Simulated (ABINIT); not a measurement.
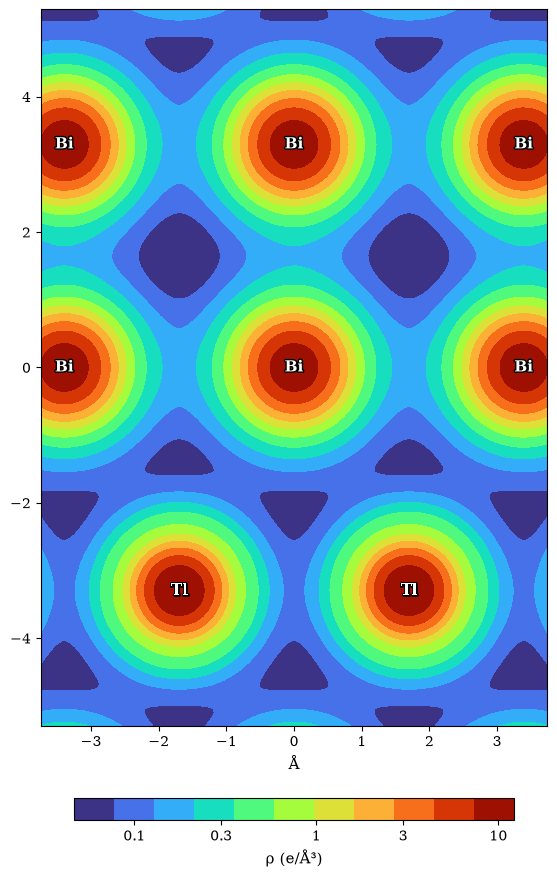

Figure 1: TlBi₂. Valence charge density (pseudo) on the (110) plane of the conventional cell.

Space group P6/mmm; a structure from a database of computed crystals, not necessarily the ambient phase.

Level of theory: ABINIT 10.8.3, Kohn-Sham DFT of a periodic cell, r2SCAN, JTH PAW PBE v2.0.

**Describe what can be read from this map.**

The section cuts through Bi and Tl sites. Bi–Bi (3.30 Å): ρ is about 0.2 e/Å³ halfway. Tl–Tl (3.39 Å): ρ at the midpoint is about 0.12 e/Å³. Tl–Bi (3.71 Å): the density is about 0.08 e/Å³ at the midpoint. Bi–Bi (3.39 Å): ρ is about 0.17 e/Å³ halfway. Between the atoms the lowest density in this plane is 0.05 e/Å³.

Cost: the r2SCAN single point behind this (3 atoms in its input) took 1.7 min of wall time on one thread of Intel Xeon Platinum 8488C (Sapphire Rapids). The command was `abinit run.abi > log 2>&1`. The host was shared, so the time is rough.
